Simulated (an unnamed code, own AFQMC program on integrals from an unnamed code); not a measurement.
# GaBGeH (doublet): quantum Monte Carlo beside coupled cluster at distance B1–H4 = 2.670 Å, cc-pVDZ, part 2 of 2

unnamed code, Gaussian basis, and an in-house AFQMC program on its integrals; all values are calculated; cc-pVDZ, frozen cores.

## 11. Phaseless AFQMC, single-determinant trial on UHF

It reads the integrals that the CCSD(T) run on this determinant wrote.

Launch:

```console
$ afqmc ham --method phaseless --trial hf --walkers 120 --populations 1 --least-time 40 --time-step 0.005 --steps-per-block 20 --equilibration-blocks 160 --max-blocks 600 --target-error 0.0024000000000000002 --factor-cut 1e-05 --start spin_pure --seed 8201 --taylor-order 6
```

The log of the run:

```text
orbitals 44  electrons 6 5  factors 366 of 826
reference energy -4023.61697167 Eh
CCSD correlation -0.21871932 Eh in 24 cycles, weight of the determinant in the CISD state 0.7324
energy of the start -4023.628004 Eh
 block  time / (1/Eh)  mean weight  energy / Eh
     1     0.100  1.0013  -4023.652867
     2     0.200  0.9998  -4023.675775
     3     0.300  1.0014  -4023.701817
     4     0.400  0.9999  -4023.722614
     5     0.500  1.0006  -4023.736200
     6     0.600  1.0015  -4023.751585
     7     0.700  1.0016  -4023.763381
     8     0.800  1.0002  -4023.764129
     9     0.900  0.9998  -4023.776251
    10     1.000  1.0009  -4023.784527
    17     1.700  0.9994  -4023.824364
    33     3.300  1.0006  -4023.853373
    49     4.900  0.9993  -4023.871947
    65     6.500  0.9998  -4023.859145
    81     8.100  1.0000  -4023.865070
    97     9.700  0.9988  -4023.880699
   113    11.300  0.9984  -4023.839716
   129    12.900  0.9997  -4023.848858
   145    14.500  0.9998  -4023.863025
   161    16.100  1.0007  -4023.847134
   177    17.700  1.0011  -4023.863970
   193    19.300  0.9996  -4023.857875
   209    20.900  1.0010  -4023.860532
   225    22.500  0.9999  -4023.841909
   241    24.100  0.9998  -4023.859126
   257    25.700  0.9987  -4023.846557
   273    27.300  1.0011  -4023.838597
   289    28.900  1.0005  -4023.844511
   305    30.500  0.9986  -4023.875117
   321    32.100  0.9995  -4023.846746
   337    33.700  0.9997  -4023.838272
   353    35.300  1.0012  -4023.812372
   369    36.900  0.9984  -4023.817454
   385    38.500  0.9998  -4023.827292
   401    40.100  0.9983  -4023.825491
   417    41.700  0.9998  -4023.858016
   433    43.300  0.9992  -4023.885299
   449    44.900  0.9982  -4023.839432
   465    46.500  1.0005  -4023.852144
   481    48.100  0.9993  -4023.851901
   497    49.700  0.9993  -4023.868448
   513    51.300  1.0005  -4023.827947
   529    52.900  1.0004  -4023.826217
   545    54.500  0.9957  -4023.874872
   561    56.100  0.9929  -4023.871286
   577    57.700  0.9997  -4023.856356
   593    59.300  1.0009  -4023.826668
   609    60.900  1.0007  -4023.850291
   625    62.500  0.9983  -4023.852033
   641    64.100  0.9990  -4023.865910
   657    65.700  0.9986  -4023.851743
blocks merged  error / Eh  count
     1  0.000809  510
     2  0.001085  255
     4  0.001443  127
     8  0.001886  63
    16  0.002353  31
    32  0.003006  15
energy -4023.853354 +/- 0.002353 Eh
```

Energy -109494.6278 ± 0.0640 eV. Caveats: constraint bias not in the error; large difference. The error still grows with block length (0.0513 to 0.0818 eV), so the bar may be too small.

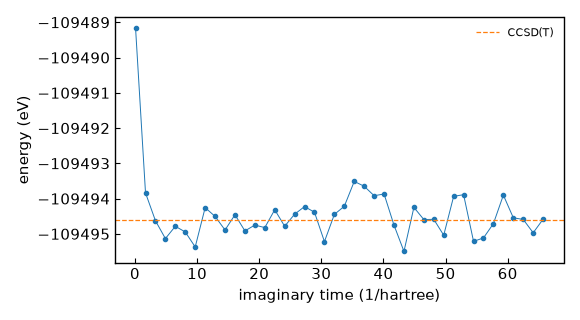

Block energies along the walk.

## 12. CCSD(T) on ROHF

The input, in.yaml:

```yaml
crystal:
  periodic: [false, false, false]
  atoms:
    - {symbol: B, position_ang: [0.000000, 1.518208, 0.303069]}
    - {symbol: Ge, position_ang: [0.000000, -0.171390, 1.182824]}
    - {symbol: Ga, position_ang: [0.000000, -0.114790, -1.269749]}
    - {symbol: H, position_ang: [0.000000, 4.008158, -0.660802]}
basis:
  gaussian: {orbitals: cc-pVDZ}
magnetization: {spin_polarized: false, initial_magnetization: 1}
correlation: {method: ccsd_t, electrons: outside_noble_gas, hamiltonian_folder: ham}
```

Launch:

```console
$ dft run in.yaml --threads 1 --pin off --events-out ev --progress --plain --max-ram 1843MiB
```

The log of the run (excerpt; [...] marks lines left out):

```text
Functional definition: HF
  name "HF"
  cite "Fock, Z. Phys. 61, 126 (1930) doi:10.1007/BF01340294"
  parent pbe
[...]
826 factors; integrals over basis functions are off by at most 6.2e-4 eV
[...]
mean field -109486.79691066 eV, -4023.5655736503 hartree, gradient 2.6e-6 eV, S^2 0.750000; 15 other end points of the search recorded, 0 dependent functions left out
[...]
determinant -109486.79691066 eV, -4023.5655736503 hartree, with singles and doubles -109493.83748130 eV, -4023.8243098490 hartree
determinant -109486.22068440 eV, -4023.5443977259 hartree, with singles and doubles -109494.02436572 eV, -4023.8311777248 hartree
determinant -109485.94993995 eV, -4023.5344480510 hartree, with singles and doubles -109492.43578591 eV, -4023.7727984938 hartree
determinant -109485.84955481 eV, -4023.5307589650 hartree, with singles and doubles -109493.99238949 eV, -4023.8300026202 hartree
[...]
determinant -109486.22068440 eV, -4023.5443977259 hartree, with singles and doubles -109494.02735341 eV, -4023.8312875205 hartree
determinant -109485.84955481 eV, -4023.5307589650 hartree, with singles and doubles -109494.05804535 eV, -4023.8324154285 hartree
determinant -109485.37020044 eV, -4023.5131430168 hartree, with singles and doubles -109494.12296703 eV, -4023.8348012561 hartree
unrestricted determinant -109488.24424491 eV, -4023.6187622031 hartree, S^2 1.8591
29 core orbitals not correlated: weight in the atoms' cores, before any rotation towards them, 0.999 or more for the frozen orbitals, at most 0.002 for the correlated occupied ones
reference -109486.22068440 eV, -4023.5443977259 hartree; 6, 5 occupied and 38, 39 virtual orbitals, 826 factors
second order -6.65556683 eV of doubles, -0.07097483 eV of singles
cycle   1  -7.80666888 eV  change    1.3e-7 eV  update   4.4e-6
perturbative correction -0.76642325 eV, -0.0281655349 hartree
Total energy: -109494.79377653 eV, -4023.8594530505 hartree
```

It took 70 s on 1 thread of Arm Neoverse V2, shared host; peak memory 0.35 GiB.

From the report: correlation -8.5731 eV; T1 0.047; largest double amplitude 0.17.

This run also writes the integrals to the folder ham.

## 13. CCSDT(Q) on ROHF

Edit in.yaml of step 12 so:

```diff
@@ -10,2 +10,2 @@
 magnetization: {spin_polarized: false, initial_magnetization: 1}
-correlation: {method: ccsd_t, electrons: outside_noble_gas, hamiltonian_folder: ham}
+correlation: {method: ccsdt_q, electrons: outside_noble_gas}
```

The command is unchanged.

The log of the run (excerpt; [...] marks lines left out):

```text
Functional definition: HF
  name "HF"
  cite "Fock, Z. Phys. 61, 126 (1930) doi:10.1007/BF01340294"
  parent pbe
[...]
1448 factors; integrals over basis functions are off by at most 1.6e-7 eV
[...]
mean field -109486.79704544 eV, -4023.5655786033 hartree, gradient 2.7e-6 eV, S^2 0.750000; 15 other end points of the search recorded, 0 dependent functions left out
[...]
determinant -109486.79704544 eV, -4023.5655786033 hartree, with singles and doubles -109493.83761990 eV, -4023.8243149425 hartree
determinant -109486.22081238 eV, -4023.5444024289 hartree, with singles and doubles -109494.02449828 eV, -4023.8311825964 hartree
determinant -109485.95008025 eV, -4023.5344532068 hartree, with singles and doubles -109492.43593683 eV, -4023.7728040400 hartree
determinant -109485.84968681 eV, -4023.5307638160 hartree, with singles and doubles -109493.99252855 eV, -4023.8300077304 hartree
[...]
determinant -109486.22081238 eV, -4023.5444024289 hartree, with singles and doubles -109494.02748719 eV, -4023.8312924367 hartree
determinant -109485.84968681 eV, -4023.5307638160 hartree, with singles and doubles -109494.05818239 eV, -4023.8324204646 hartree
determinant -109485.37033572 eV, -4023.5131479883 hartree, with singles and doubles -109494.12310116 eV, -4023.8348061853 hartree
unrestricted determinant -109488.24437716 eV, -4023.6187670631 hartree, S^2 1.8591
29 core orbitals not correlated: weight in the atoms' cores, before any rotation towards them, 0.999 or more for the frozen orbitals, at most 0.002 for the correlated occupied ones
reference -109486.22081238 eV, -4023.5444024289 hartree; 6, 5 occupied and 38, 39 virtual orbitals, 1448 factors
second order -6.65561018 eV of doubles, -0.07097517 eV of singles
cycle   1  -6.95710203 eV  change   -2.3e-1 eV  update   1.9e-1
[...]
cycle  39  -8.57477379 eV  change   -6.2e-8 eV  update   9.0e-7
perturbative correction -0.08267411 eV, -0.0030382176 hartree
Total energy: -109494.87826028 eV, -4023.8625577713 hartree
```

Run time: 2.4 min. Hardware: 1 thread of Arm Neoverse V2, shared host; peak memory 0.63 GiB.

From the report: correlation -8.6574 eV; T1 0.054; largest double amplitude 0.21.

## 14. Phaseless AFQMC, CISD trial on ROHF

It reads the integrals that the CCSD(T) run on this determinant wrote.

Launch:

```console
$ afqmc ham --method phaseless --trial cisd --walkers 60 --populations 1 --least-time 40 --time-step 0.005 --steps-per-block 50 --equilibration-blocks 40 --max-blocks 300 --target-error 0.0008 --factor-cut 1e-05 --start spin_pure --seed 163 --release-times 0.24,0.51,0.99,1.62,2.4 --release-step 0.03 --release-every 4 --taylor-order 6
```

The log of the run:

```text
orbitals 44  electrons 6 5  factors 366 of 826
reference energy -4023.54439773 Eh
CCSD correlation -0.28688960 Eh in 24 cycles, weight of the determinant in the CISD state 0.6906
energy of the start -4023.831279 Eh
 block  time / (1/Eh)  mean weight  energy / Eh
     1     0.250  0.9998  -4023.824217
     2     0.500  0.9992  -4023.823968
     3     0.750  1.0013  -4023.826334
     4     1.000  1.0005  -4023.831807
     5     1.250  1.0001  -4023.833343
     6     1.500  1.0002  -4023.833777
     7     1.750  0.9996  -4023.837972
     8     2.000  0.9995  -4023.839871
     9     2.250  1.0001  -4023.843271
    10     2.500  0.9983  -4023.843885
    17     4.250  1.0007  -4023.848750
    25     6.250  0.9996  -4023.862994
    33     8.250  0.9990  -4023.879081
    41    10.250  0.9997  -4023.863308
    49    12.250  0.9993  -4023.860776
    57    14.250  0.9841  -4023.872982
    65    16.250  1.0028  -4023.866552
    73    18.250  0.9998  -4023.865248
    81    20.250  0.9995  -4023.844433
    89    22.250  0.9993  -4023.857397
    97    24.250  0.9992  -4023.841679
   105    26.250  1.0014  -4023.853049
   113    28.250  1.0001  -4023.846983
   121    30.250  0.9998  -4023.833781
   129    32.250  1.0004  -4023.874718
   137    34.250  1.0010  -4023.850141
   145    36.250  0.9973  -4023.859737
   153    38.250  0.9992  -4023.852098
   161    40.250  0.9994  -4023.833243
   169    42.250  0.9986  -4023.848305
   177    44.250  1.0017  -4023.858473
   185    46.250  1.0017  -4023.834622
   193    48.250  0.9997  -4023.845916
   201    50.250  1.0024  -4023.851118
   209    52.250  1.0018  -4023.854924
   217    54.250  0.9999  -4023.857272
   225    56.250  0.9994  -4023.861216
   233    58.250  0.9958  -4023.862872
   241    60.250  0.9999  -4023.852980
   249    62.250  1.0005  -4023.852986
   257    64.250  0.9989  -4023.845030
   265    66.250  0.9994  -4023.847208
   273    68.250  1.0021  -4023.861975
   281    70.250  1.0005  -4023.844601
   289    72.250  1.0020  -4023.855928
   297    74.250  0.9990  -4023.836838
   305    76.250  0.9988  -4023.833565
   313    78.250  0.9978  -4023.841949
   321    80.250  0.9989  -4023.847605
   329    82.250  0.9991  -4023.853218
   337    84.250  1.0001  -4023.837727
blocks merged  error / Eh  count
     1  0.000695  300
     2  0.000887  150
     4  0.001143  75
     8  0.001375  37
    16  0.001885  18
    32  0.002471  9
released: time / (1/Eh)  energy / Eh  error  mean overlap
  0.24  -4023.854828  0.001962  0.9999
  0.51  -4023.856080  0.001871  0.9998
  0.99  -4023.856142  0.001619  0.9975
  1.62  -4023.856045  0.001594  1.0202
  2.40  -4023.858644  0.001736  1.0380
energy -4023.854169 +/- 0.001885 Eh
```

Energy -109494.6500 ± 0.0513 eV. The run doesn't count as converged. Caveats: constraint bias not in the error; error not settled; error above the target. The error still grows with block length (0.0374 to 0.0672 eV), so the bar may be too small.

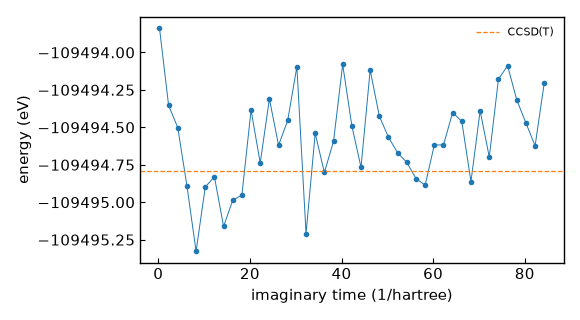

Block energies along the walk.

## 15. Phaseless AFQMC, single-determinant trial on ROHF

It reads the integrals that the CCSD(T) run on this determinant wrote.

Launch:

```console
$ afqmc ham --method phaseless --trial hf --walkers 120 --populations 1 --least-time 40 --time-step 0.005 --steps-per-block 20 --equilibration-blocks 160 --max-blocks 600 --target-error 0.0024000000000000002 --factor-cut 1e-05 --start spin_pure --seed 8201 --taylor-order 6
```

The log of the run:

```text
orbitals 44  electrons 6 5  factors 366 of 826
reference energy -4023.54439773 Eh
CCSD correlation -0.28688960 Eh in 24 cycles, weight of the determinant in the CISD state 0.6906
energy of the start -4023.544423 Eh
 block  time / (1/Eh)  mean weight  energy / Eh
     1     0.100  1.0014  -4023.572892
     2     0.200  0.9997  -4023.600314
     3     0.300  1.0016  -4023.628710
     4     0.400  1.0001  -4023.653250
     5     0.500  1.0006  -4023.670033
     6     0.600  1.0016  -4023.687187
     7     0.700  1.0019  -4023.700056
     8     0.800  1.0001  -4023.701484
     9     0.900  1.0001  -4023.718906
    10     1.000  1.0010  -4023.728704
    20     2.000  1.0002  -4023.773401
    39     3.900  0.9990  -4023.831401
    58     5.800  0.9993  -4023.810892
    77     7.700  0.9992  -4023.863332
    96     9.600  1.0001  -4023.825567
   115    11.500  1.0004  -4023.813822
   134    13.400  0.9993  -4023.812013
   153    15.300  1.0007  -4023.876272
   172    17.200  1.0014  -4023.853235
   191    19.100  1.0012  -4023.874392
   210    21.000  1.0016  -4023.800369
   229    22.900  1.0003  -4023.834761
   248    24.800  1.0008  -4023.823832
   267    26.700  1.0008  -4023.868379
   286    28.600  0.9992  -4023.823628
   305    30.500  0.9982  -4023.895266
   324    32.400  0.9908  -4023.866032
   343    34.300  0.9984  -4023.867080
   362    36.200  1.0003  -4023.842165
   381    38.100  1.0007  -4023.825398
   400    40.000  1.0030  -4023.863714
   419    41.900  0.9995  -4023.823115
   438    43.800  0.9992  -4023.822163
   457    45.700  0.9976  -4023.836089
   476    47.600  1.0012  -4023.835288
   495    49.500  0.9996  -4023.812117
   514    51.400  0.9996  -4023.792371
   533    53.300  1.0010  -4023.825921
   552    55.200  1.0023  -4023.838101
   571    57.100  0.9998  -4023.808051
   590    59.000  1.0002  -4023.849769
   609    60.900  0.9986  -4023.832941
   628    62.800  1.0016  -4023.825066
   647    64.700  1.0003  -4023.847238
   666    66.600  0.9992  -4023.819853
   685    68.500  0.9990  -4023.808159
   704    70.400  1.0003  -4023.825140
   723    72.300  1.0001  -4023.815442
   742    74.200  0.9996  -4023.796957
blocks merged  error / Eh  count
     1  0.001033  600
     2  0.001380  300
     4  0.001828  150
     8  0.002367  75
    16  0.002745  37
    32  0.002903  18
    64  0.003194  9
energy -4023.836325 +/- 0.002903 Eh
```

Energy -109494.1644 ± 0.0790 eV. Caveats: constraint bias not in the error.

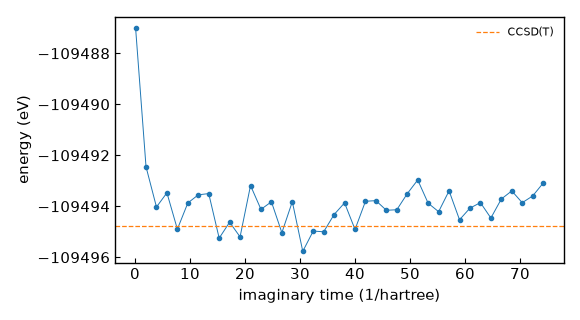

Block energies along the walk.

## 16. All levels side by side

On the UHF determinant, counted from CCSDT(Q) (a yardstick, not exact):

| level | energy (eV) | from CCSDT(Q) (meV) | statistical error (meV) |
| --- | --- | --- | --- |
| HF | -109488.1955 | +6673.0 |  |
| MP2 | -109493.1811 | +1687.4 |  |
| CCSD | -109494.1472 | +721.3 |  |
| CCSD(T) | -109494.6186 | +250.0 |  |
| CCSDT(Q) | -109494.8685 | 0.0 |  |
| Phaseless AFQMC, single-determinant trial, step 0.005, 120 walkers | -109494.6278 | +240.7 | 64.0 |

On the ROHF determinant, counted from CCSDT(Q) (a yardstick, not exact):

| level | energy (eV) | from CCSDT(Q) (meV) | statistical error (meV) |
| --- | --- | --- | --- |
| HF | -109486.2207 | +8657.6 |  |
| MP2 | -109492.9472 | +1931.0 |  |
| CCSD | -109494.0274 | +850.9 |  |
| CCSD(T) | -109494.7938 | +84.5 |  |
| CCSDT(Q) | -109494.8783 | 0.0 |  |
| Phaseless AFQMC, single-determinant trial, step 0.005, 120 walkers | -109494.1644 | +713.8 | 79.0 |

The functionals' totals stand on their own zeros and serve differences with other points: PBE -109563.790 eV; r2SCAN -109580.145 eV; PBE0 -109566.138 eV; B3LYP -109583.836 eV; wB97M-V -109574.603 eV; B2PLYP -109557.552 eV.

## 17. What came out

What follows sums up all 2 parts.

| quantity | value |
| --- | --- |
| CCSD(T) on UHF from CCSDT(Q) | +250.0 meV |
| Phaseless AFQMC, single-determinant trial on UHF from CCSDT(Q) | +240.7 ± 64.0 meV |
| CCSD(T) on ROHF from CCSDT(Q) | +84.5 meV |
| Phaseless AFQMC, single-determinant trial on ROHF from CCSDT(Q) | +713.8 ± 79.0 meV |

Error bars are statistical and leave out the constraint, the time step and what remains of the start.
